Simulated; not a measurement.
# Run report: CO$_{2}$, field-gradient calculation

CO$_{2}$ (Pa-3, 12 atoms in the cell), computed with DFT, r2SCAN, plane-wave PAW, default files, scalar-relativistic, no spin polarisation.

It belongs to a series of runs on one base structure; here: functional r2SCAN at the relaxed positions. Figures and captions count atoms from 1; the log counts them from 0 in places.

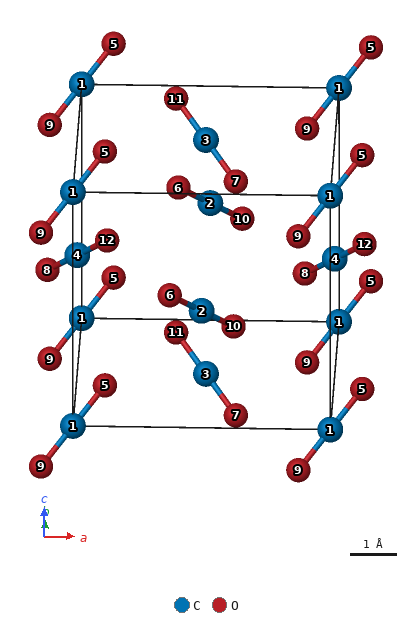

Figure 1. The structure (ball-and-stick view of the cell of the calculation, seen at an oblique angle; atoms are numbered from 1 in the order of the input).

## Input file
```yaml
crystal:
  lattice:
    - [5.62, 0.0, 0.0]
    - [0.0, 5.62, 0.0]
    - [0.0, 0.0, 5.62]
  atoms:
    - { symbol: C, position: [0.0, 0.0, 0.0] }
    - { symbol: C, position: [0.5, 0.0, 0.5] }
    - { symbol: C, position: [0.5, 0.5, 0.0] }
    - { symbol: C, position: [0.0, 0.5, 0.5] }
    - { symbol: O, position: [0.1200163792, 0.1200163792, 0.1200163792] }
    - { symbol: O, position: [0.3799836208, 0.8799836208, 0.6200163792] }
    - { symbol: O, position: [0.6200163792, 0.3799836208, 0.8799836208] }
    - { symbol: O, position: [0.8799836208, 0.6200163792, 0.3799836208] }
    - { symbol: O, position: [0.8799836208, 0.8799836208, 0.8799836208] }
    - { symbol: O, position: [0.6200163792, 0.1200163792, 0.3799836208] }
    - { symbol: O, position: [0.3799836208, 0.6200163792, 0.1200163792] }
    - { symbol: O, position: [0.1200163792, 0.3799836208, 0.6200163792] }
kpoints:
  mp_grid: { grid: [5, 5, 5] }
scf:
  occupations: { method: fermi_dirac, width: 0.01 }
hamiltonian:
  xc: r2scan
  pseudopotentials: { kind: paw }
output:
  forces: true
  stress: true
  populations: true
  efg: { quadrupole_moments_barn: { O: -0.02558 }, contact_densities: true }
  write_density: true
  write_potential: true
  elf: true
  volumetric_format: npy
```

Run on 1 thread of Arm Neoverse N1, 54 GiB of memory available, shared host.

Command:
```bash
dft run input.yaml --threads 1 --pin off --max-ram 3072MiB --backend cpu --events-out ev --progress --plain --runs-dir out
```

## What the program printed
```
Engine: dft, aarch64-unknown-linux-gnu
Pseudopotentials: kind: paw
Pseudopotential: C, paw, valence charge 4, recommended cutoff 500 eV (meta_gga), C.paw
Pseudopotential: O, paw, valence charge 6, recommended cutoff 500 eV (meta_gga), O.paw
Functional definition: r2SCAN
  parameter k0 = 0.174
  parameter k1 = 0.065
  parameter a1 = 4.9479
  exchange = r2scan_x(k0 = k0, k1 = k1, a1 = a1)
  correlation = r2scan_c
Crystal: 12 atoms, lattice volume = 177.504 Å³
Basis set: ecut = 500 eV, 4457 PW (Γ), exchange–correlation on 180×180×180 points (64 copies of the dense FFT grid, shifted against one another)
Bands: 44, of which v1, the nominal top of the filled ones, is band 32 counted from 1 (31 counted from 0)
Symmetry: 24 space group operations
Space group: Pa-3 (ITA 205), of the structure as read, at distance tolerance 5.6e-5 Å
k-points: 11 of 125
Non-local potential: C, projectors of the file, l = 0: 2, l = 1: 2, l = 2: 1
Non-local potential: O, projectors of the file, l = 0: 2, l = 1: 2, l = 2: 1
PAW form: soft (Blöchl's): semilocal exchange-correlation on the pseudo side does not see the compensation charge
PAW frozen core: C, regenerated for the run's functional (the file was generated under x = pbe(κ = 0.804, μ = 0.2195149727645171), c = pbe(β = 0.06672455060314922))
PAW frozen core: O, regenerated for the run's functional (the file was generated under x = pbe(κ = 0.804, μ = 0.2195149727645171), c = pbe(β = 0.06672455060314922))
PAW one-centre angular grid: C, 302 points (default); XC on 239 of its mesh's 2573 points in the sphere
PAW one-centre angular grid: O, 302 points (default); XC on 160 Gauss nodes
Initial density: superposition of atomic densities (neutral atoms: chi_scale 0, normalization atom), corrected by the library's trained network
Initial wavefunctions: pseudopotential atomic-orbital guess
Functional: x = r2scan, c = r2scan; τ floored in thin density (d = 2e-4 eV/Å³)
SCF iter   1: F=—  HF=-5550.814729 eV  |F-HF|=—  |Δ(HF+E_count)|=         —  Δρ=8.65e-3  dr2=8.98e-2  dr2_τ=1.94e0  ethr=1.77e-3  ⟨swp⟩=6.2  Hψ=2192  notcnv=0  defer=8
preconditioner: auto → Resta (q_TF=auto, 2.302 Å⁻¹)  ε∞=2.7  [insulator: Δε(μ)=7.461 eV  Ē_g=17.100 eV  σ=0.010 eV  W_gap=1.00  n_scr=32 (ndim 8)  ℏωp=22.3 eV  f_vac=0.170  D(μ)=0.00/eV (n_scr^D=0)  ε∞_Penn≈2.7]
SCF iter   2: F=—  HF=-5550.893120 eV  |F-HF|=—  |Δ(HF+E_count)|=   7.84e-2  Δρ=4.55e-3  dr2=1.23e-2  dr2_τ=3.94e-3  ethr=1.40e-4  ⟨swp⟩=2.0  Hψ=974  notcnv=0  defer=38
SCF iter   3: F=—  HF=-5550.887634 eV  |F-HF|=—  |Δ(HF+E_count)|=   5.49e-3  Δρ=1.48e-3  dr2=2.30e-3  dr2_τ=4.57e-4  ethr=1.92e-5  ⟨swp⟩=2.4  Hψ=858  notcnv=0  defer=38
SCF iter   4: F=—  HF=-5550.887163 eV  |F-HF|=—  |Δ(HF+E_count)|=   4.71e-4  Δρ=3.51e-4  dr2=1.31e-4  dr2_τ=1.49e-5  ethr=3.60e-6  ⟨swp⟩=2.1  Hψ=870  notcnv=0  defer=38
SCF iter   5: F=—  HF=-5550.887297 eV  |F-HF|=—  |Δ(HF+E_count)|=   1.34e-4  Δρ=8.22e-5  dr2=1.04e-5  dr2_τ=1.47e-6  ethr=2.05e-7  ⟨swp⟩=2.0  Hψ=734  notcnv=0  defer=38
SCF iter   6: F=—  HF=-5550.887217 eV  |F-HF|=—  |Δ(HF+E_count)|=   8.05e-5  Δρ=2.12e-5  dr2=7.24e-7  dr2_τ=2.77e-8  ethr=1.63e-8  ⟨swp⟩=2.2  Hψ=762  notcnv=0  defer=38
SCF iter   7: F=-5550.887218 eV  HF=-5550.887218 eV  |F-HF|=2.58e-9  |Δ(HF+E_count)|=   1.41e-6  Δρ=5.37e-6  dr2=2.62e-8  dr2_τ=3.50e-9  ethr=1.56e-10  ⟨swp⟩=15.5  Hψ=3774  notcnv=0
SCF 1 converged in 7 iterations: F = -5550.887218 eV  dr2 = 2.62e-8
  greatest PAW one-centre occupation: 0.889 electrons in one spin orbital (limit 2), on the O atom at site 11 (counted from 0), in its partial waves of l = 0
```

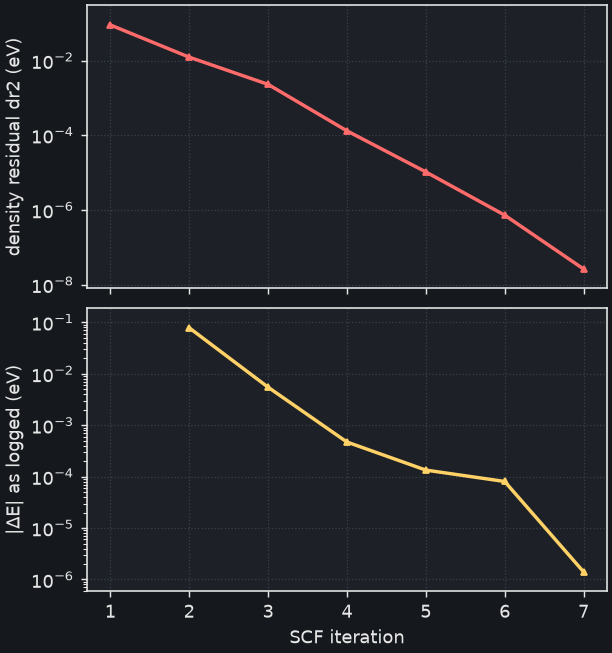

Figure 2. Convergence of the self-consistent field: density residual dr2 and size of the energy change against the SCF iteration. The residual falls at every step.

```
SCF converged after 7 iterations
Free energy (F): -5550.887218 eV
Harris-Foulkes:  -5550.887218 eV  (|F-HF|=2.58e-9)
Internal energy: -5550.887218 eV  (E = F + TS)
E sigma→0 (E₀):  -5550.887218 eV
Fermi energy:    1.099978 eV
--- Per-component energies (eV) ---
  E_band       = -649.296900
  E_kinetic    = 1743.844521
  E_local      = -4796.984483  (includes V_loc(G=0)·N_el)
  E_nonlocal   = 493.261890
  E_hartree    = 1623.720517
  E_xc         = -756.700751
  E_vxc        = -1088.454607  (∫ρ·V_xc dr)
  E_paw        = -1684.276319  (= ΣΔE_a)
  E_vpaw       = -324.047631  (= ΣTr[D̂ρ^β])
  E_aug_tail   = 0.007624  (compensation charges beyond the density's cutoff)
  E_vtau       = 75.638508  (kinetic-family band-sum trace: ∫τ·v_τ [+ j·A + Jᵃ·Aᵃ] dr)
  E_ewald      = -2173.405594
  E_core_change = -0.354622  (= ΣΔE_core)
  E_smearing   = -0.000000  (= −TS)
  E_closure    = -0.000000  (closes the sum)
  Σ components = -5550.887218   (vs F -5550.887218, Δ=0.00e0)
--- Forces (eV/Å), atoms counted from 1 ---
  atom   1  C      0.00000000    -0.00000000     0.00000000
  atom   2  C      0.00000000    -0.00000000     0.00000000
  atom   3  C      0.00000000    -0.00000000    -0.00000000
  atom   4  C      0.00000000    -0.00000000     0.00000000
  atom   5  O     -0.48371536    -0.48371536    -0.48371536
  atom   6  O      0.48371536     0.48371536    -0.48371536
  atom   7  O     -0.48371536     0.48371536     0.48371536
  atom   8  O      0.48371536    -0.48371536     0.48371536
  atom   9  O      0.48371536     0.48371536     0.48371536
  atom  10  O     -0.48371536    -0.48371536     0.48371536
  atom  11  O      0.48371536    -0.48371536    -0.48371536
  atom  12  O     -0.48371536     0.48371536    -0.48371536
  max |Σ_I F_I| component: 3.33e-16 eV/Å
--- Stress (GPa, compression-positive) ---
       -2.485200       0.000000       0.000000
        0.000000      -2.485200       0.000000
        0.000000       0.000000      -2.485200
  P = ⅓ Tr σ = -2.4852 GPa (-24.852 kbar)
--- PAW observables at the nuclei: V_zz in 10²¹ V/m², potentials from the cell's mean, atoms counted from 1 ---
  atom   1  C  V_zz =    -3.552378   η = 0.0000   by run symmetry: allowed
            electrostatic potential = -403.773844 V   contact ρ = 866.948964 e/Å³
  atom   2  C  V_zz =    -3.552378   η = 0.0000   by run symmetry: allowed
            electrostatic potential = -403.773844 V   contact ρ = 866.948964 e/Å³
  atom   3  C  V_zz =    -3.552378   η = 0.0000   by run symmetry: allowed
            electrostatic potential = -403.773844 V   contact ρ = 866.948964 e/Å³
  atom   4  C  V_zz =    -3.552378   η = 0.0000   by run symmetry: allowed
            electrostatic potential = -403.773844 V   contact ρ = 866.948964 e/Å³
  atom   5  O  V_zz =    +7.729204   η = 0.0000   by run symmetry: allowed   C_q = -4.7807 MHz
            electrostatic potential = -613.603639 V   contact ρ = 2154.486033 e/Å³
  atom   6  O  V_zz =    +7.729204   η = 0.0000   by run symmetry: allowed   C_q = -4.7807 MHz
            electrostatic potential = -613.603639 V   contact ρ = 2154.486033 e/Å³
  atom   7  O  V_zz =    +7.729204   η = 0.0000   by run symmetry: allowed   C_q = -4.7807 MHz
            electrostatic potential = -613.603639 V   contact ρ = 2154.486033 e/Å³
  atom   8  O  V_zz =    +7.729204   η = 0.0000   by run symmetry: allowed   C_q = -4.7807 MHz
            electrostatic potential = -613.603639 V   contact ρ = 2154.486033 e/Å³
  atom   9  O  V_zz =    +7.729204   η = 0.0000   by run symmetry: allowed   C_q = -4.7807 MHz
            electrostatic potential = -613.603639 V   contact ρ = 2154.486033 e/Å³
  atom  10  O  V_zz =    +7.729204   η = 0.0000   by run symmetry: allowed   C_q = -4.7807 MHz
            electrostatic potential = -613.603639 V   contact ρ = 2154.486033 e/Å³
  atom  11  O  V_zz =    +7.729204   η = 0.0000   by run symmetry: allowed   C_q = -4.7807 MHz
            electrostatic potential = -613.603639 V   contact ρ = 2154.486033 e/Å³
  atom  12  O  V_zz =    +7.729204   η = 0.0000   by run symmetry: allowed   C_q = -4.7807 MHz
            electrostatic potential = -613.603639 V   contact ρ = 2154.486033 e/Å³
--- Band table (eV; the first three rows and the last of 11) ---
  k-point 0: bands = ["-24.2461", "-24.0365", "-24.0365", "-24.0365", "-23.0320", "-23.0320", "-23.0320", "-22.9758", "-8.2209", "-8.2209", "-8.2209", "-8.0218", "-7.4196", "-7.4196", "-7.4196", "-6.6908", "-6.6304", "-6.6304", "-6.5098", "-6.5098", "-6.5098", "-6.0505", "-6.0505", "-6.0505", "-3.3589", "-3.3589", "-3.3589", "-2.8137", "-2.8137", "-2.8137", "-2.6188", "-2.6188", "4.8047", "6.1021", "6.1021", "6.1021", "6.3838", "6.3838", "6.9854", "6.9854", "6.9854", "9.0118", "9.0118", "9.0118"]
  k-point 1: bands = ["-24.2273", "-24.0579", "-24.0365", "-24.0365", "-23.0310", "-23.0309", "-23.0267", "-22.9813", "-8.2465", "-8.2459", "-8.2409", "-8.0905", "-7.3319", "-7.3228", "-7.3017", "-6.7394", "-6.6421", "-6.5767", "-6.5619", "-6.5382", "-6.4767", "-6.1505", "-6.1070", "-6.0912", "-3.2921", "-3.2884", "-3.2842", "-2.8364", "-2.8347", "-2.7863", "-2.6833", "-2.6302", "5.0730", "6.0609", "6.1610", "6.1812", "6.2792", "6.4087", "6.8868", "6.9193", "6.9336", "8.2977", "9.2067", "9.2140"]
  k-point 2: bands = ["-24.1769", "-24.1123", "-24.0363", "-24.0363", "-23.0293", "-23.0291", "-23.0128", "-22.9955", "-8.2794", "-8.2745", "-8.2580", "-8.2006", "-7.1394", "-7.1287", "-7.0934", "-6.9053", "-6.6383", "-6.6383", "-6.5972", "-6.4963", "-6.4267", "-6.2847", "-6.2498", "-6.1920", "-3.1568", "-3.1514", "-3.0915", "-2.8987", "-2.8953", "-2.8607", "-2.7248", "-2.6661", "5.8302", "6.0233", "6.1021", "6.2874", "6.3469", "6.5008", "6.6788", "6.7878", "6.8039", "7.0305", "9.5963", "9.6053"]
  k-point 10: bands = ["-24.1046", "-24.0839", "-24.0838", "-24.0838", "-23.0203", "-23.0203", "-23.0192", "-23.0152", "-8.2279", "-8.1890", "-8.1890", "-8.1758", "-7.4128", "-7.4128", "-7.3756", "-7.3022", "-6.4014", "-6.3631", "-6.3631", "-6.3511", "-6.2620", "-6.2620", "-6.2111", "-6.2111", "-2.9688", "-2.9688", "-2.9665", "-2.9223", "-2.9223", "-2.9126", "-2.9016", "-2.9016", "5.9961", "5.9961", "6.0912", "6.0912", "6.8427", "6.9127", "6.9127", "6.9729", "7.3512", "7.9612", "7.9748", "7.9748"]
--- Löwdin populations: 12 sites ---
  site symbol       q [e]
     0      C      3.1800
     1      C      3.1800
     2      C      3.1800
     3      C      3.1800
     4      O      6.2964
     5      O      6.2964
     6      O      6.2964
     7      O      6.2964
     8      O      6.2964
     9      O      6.2964
    10      O      6.2964
    11      O      6.2964
  spilling = 0.014199 (of n_electrons = 64.000000)
```

## File populations.tsv
```
# site	symbol	l	j	q
# orbitals = lowdin
# n_electrons = 64.000000
# spilling = 0.014199
0	C	0_2S	-	0.753299
0	C	1_2P	-	2.426653
1	C	0_2S	-	0.753299
1	C	1_2P	-	2.426653
2	C	0_2S	-	0.753299
2	C	1_2P	-	2.426653
3	C	0_2S	-	0.753299
3	C	1_2P	-	2.426653
4	O	0_2S	-	1.650699
4	O	1_2P	-	4.645735
5	O	0_2S	-	1.650699
5	O	1_2P	-	4.645735
6	O	0_2S	-	1.650699
6	O	1_2P	-	4.645735
7	O	0_2S	-	1.650699
7	O	1_2P	-	4.645735
8	O	0_2S	-	1.650699
8	O	1_2P	-	4.645735
9	O	0_2S	-	1.650699
9	O	1_2P	-	4.645735
10	O	0_2S	-	1.650699
10	O	1_2P	-	4.645735
11	O	0_2S	-	1.650699
11	O	1_2P	-	4.645735
```

## File rho_z.tsv
```
# z_ang	rho[e/angstrom^3]
# format = dft-planar-average/11
# lattice	5.620000000	0.000000000	0.000000000
# lattice	0.000000000	5.620000000	0.000000000
# lattice	0.000000000	0.000000000	5.620000000
# sites	12
# site	6	0.000000000	0.000000000	0.000000000
# site	6	2.810000000	0.000000000	2.810000000
# site	6	2.810000000	2.810000000	0.000000000
# site	6	0.000000000	2.810000000	2.810000000
# site	8	0.674492051	0.674492051	0.674492051
# site	8	2.135507949	4.945507949	3.484492051
# site	8	3.484492051	2.135507949	4.945507949
# site	8	4.945507949	3.484492051	2.135507949
# site	8	4.945507949	4.945507949	4.945507949
# site	8	3.484492051	0.674492051	2.135507949
# site	8	2.135507949	3.484492051	0.674492051
# site	8	0.674492051	2.135507949	3.484492051
0.000000	3.460137e-1
0.124889	3.601177e-1
0.249778	3.989330e-1
0.374667	4.480045e-1
0.499556	4.858434e-1
0.624444	4.952087e-1
0.749333	4.679899e-1
0.874222	4.047865e-1
0.999111	3.174269e-1
1.124000	2.301945e-1
1.248889	1.679603e-1
1.373778	1.416481e-1
1.498667	1.502874e-1
1.623556	1.948441e-1
1.748444	2.720489e-1
1.873333	3.628217e-1
1.998222	4.404790e-1
2.123111	4.863334e-1
2.248000	4.948122e-1
2.372889	4.696004e-1
2.497778	4.235148e-1
2.622667	3.770423e-1
2.747556	3.495736e-1
2.872444	3.495736e-1
2.997333	3.770423e-1
3.122222	4.235148e-1
3.247111	4.696004e-1
3.372000	4.948122e-1
3.496889	4.863334e-1
3.621778	4.404790e-1
3.746667	3.628217e-1
3.871556	2.720489e-1
3.996444	1.948441e-1
4.121333	1.502874e-1
4.246222	1.416481e-1
4.371111	1.679603e-1
4.496000	2.301945e-1
4.620889	3.174269e-1
4.745778	4.047865e-1
4.870667	4.679899e-1
4.995556	4.952087e-1
5.120444	4.858434e-1
5.245333	4.480045e-1
5.370222	3.989330e-1
5.495111	3.601177e-1
```

## File v_z.tsv
```
# z_ang	v_es[eV]	v_tot[eV]
# format = dft-planar-average/11
# xc	r2scan
# density_cutoff_ev	2000
# datasets	C=:simpson_from_first_knot:soft:shift=0	O=:simpson_from_first_knot:soft:shift=0
# lattice	5.620000000	0.000000000	0.000000000
# lattice	0.000000000	5.620000000	0.000000000
# lattice	0.000000000	0.000000000	5.620000000
# sites	12
# site	6	0.000000000	0.000000000	0.000000000
# site	6	2.810000000	0.000000000	2.810000000
# site	6	2.810000000	2.810000000	0.000000000
# site	6	0.000000000	2.810000000	2.810000000
# site	8	0.674492051	0.674492051	0.674492051
# site	8	2.135507949	4.945507949	3.484492051
# site	8	3.484492051	2.135507949	4.945507949
# site	8	4.945507949	3.484492051	2.135507949
# site	8	4.945507949	4.945507949	4.945507949
# site	8	3.484492051	0.674492051	2.135507949
# site	8	2.135507949	3.484492051	0.674492051
# site	8	0.674492051	2.135507949	3.484492051
0.000000	-1.143429e0	-1.000424e1
0.124889	-1.291620e0	-1.017723e1
0.249778	-1.290312e0	-1.021041e1
0.374667	-9.321647e-1	-9.845718e0
0.499556	-3.815016e-1	-9.165948e0
0.624444	2.723859e-1	-8.302307e0
0.749333	9.693365e-1	-7.304452e0
0.874222	1.811100e0	-6.080377e0
0.999111	2.782896e0	-4.790477e0
1.124000	3.787510e0	-3.522193e0
1.248889	4.740147e0	-2.376222e0
1.373778	5.361245e0	-1.661093e0
1.498667	5.130378e0	-1.924982e0
1.623556	4.276131e0	-2.925507e0
1.748444	3.287689e0	-4.148223e0
1.873333	2.285995e0	-5.436400e0
1.998222	1.369474e0	-6.712132e0
2.123111	6.091110e-1	-7.832261e0
2.248000	-5.846012e-2	-8.743817e0
2.372889	-6.774369e-1	-9.542746e0
2.497778	-1.141845e0	-1.006931e1
2.622667	-1.343461e0	-1.024787e1
2.747556	-1.192623e0	-1.006086e1
2.872444	-1.192623e0	-1.006086e1
2.997333	-1.343461e0	-1.024787e1
3.122222	-1.141845e0	-1.006931e1
3.247111	-6.774369e-1	-9.542746e0
3.372000	-5.846012e-2	-8.743817e0
3.496889	6.091110e-1	-7.832261e0
3.621778	1.369474e0	-6.712132e0
3.746667	2.285995e0	-5.436400e0
3.871556	3.287689e0	-4.148223e0
3.996444	4.276131e0	-2.925507e0
4.121333	5.130378e0	-1.924982e0
4.246222	5.361245e0	-1.661093e0
4.371111	4.740147e0	-2.376222e0
4.496000	3.787510e0	-3.522193e0
4.620889	2.782896e0	-4.790477e0
4.745778	1.811100e0	-6.080377e0
4.870667	9.693365e-1	-7.304452e0
4.995556	2.723859e-1	-8.302307e0
5.120444	-3.815016e-1	-9.165948e0
5.245333	-9.321647e-1	-9.845718e0
5.370222	-1.290312e0	-1.021041e1
5.495111	-1.291620e0	-1.017723e1
```

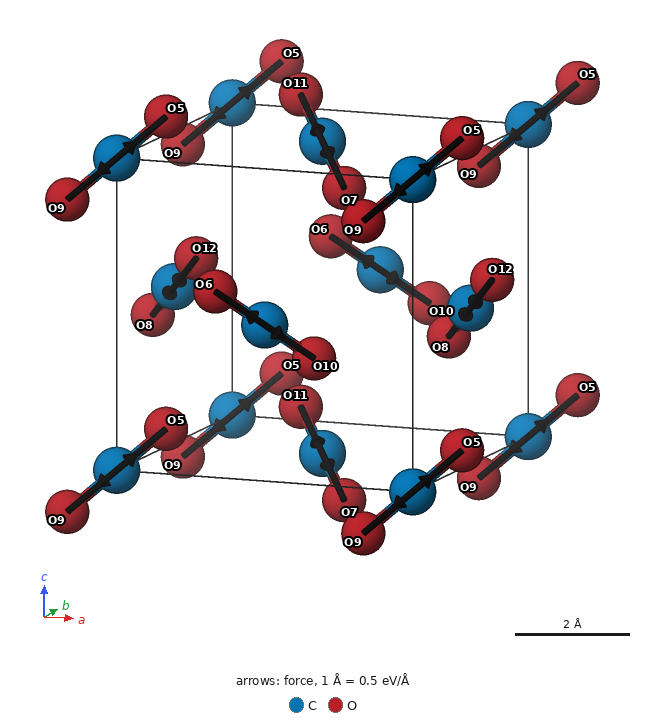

Figure 3. Forces on the atoms as black arrows (ball-and-stick view of the cell of the calculation, seen at an oblique angle; atoms are numbered from 1 in the order of the input). The largest act on all 8 O atoms (0.84 eV/Å). The geometry is not a stationary point of this energy.

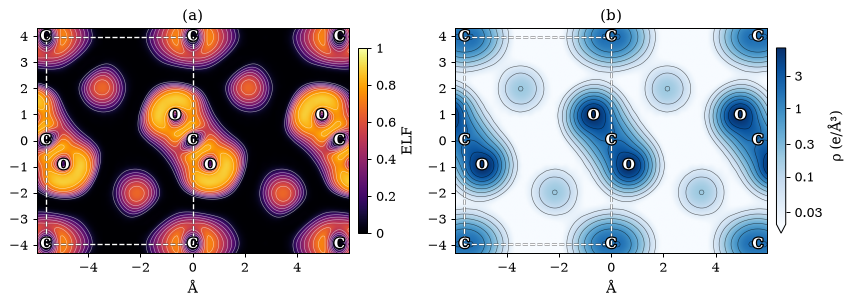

Figure 4. (a) ELF; (b) valence electron density on the (110) plane of the conventional cell. Atoms in the plane: C and O. C–O (1.17 Å): ρ is about 3.6 e/Å³ halfway; the ELF peaks at about 0.80 between the atoms (inside overlapping PAW spheres, so only a guide); a multiple bond by its length, whose ELF region spreads away from the axis. Away from the nuclei the density in this plane falls to 0.003 e/Å³ at its lowest. In a PAW calculation such maps are meaningful between the atoms, not at the nuclei.

## Key numbers

```csv
quantity,value
outcome,converged
space group (tolerance 0.01 Å),Pa-3 (205)
electrons treated,64
free energy,−5550.8872 eV
Fermi energy,1.100 eV
gap on the k-point mesh,7.42 eV
pressure,−2.49 GPa
field gradient V_zz (10²¹ V/m²),"C −3.55, C −3.55, C −3.55, C −3.55, O 7.73, O 7.73, O 7.73, O 7.73 (the first 8 of 12 sites)"
largest force (length of the vector),0.838 eV/Å
wall time,36 s
peak memory,0.8 GiB
```

## Notes

The source structure is a doubtful database entry.
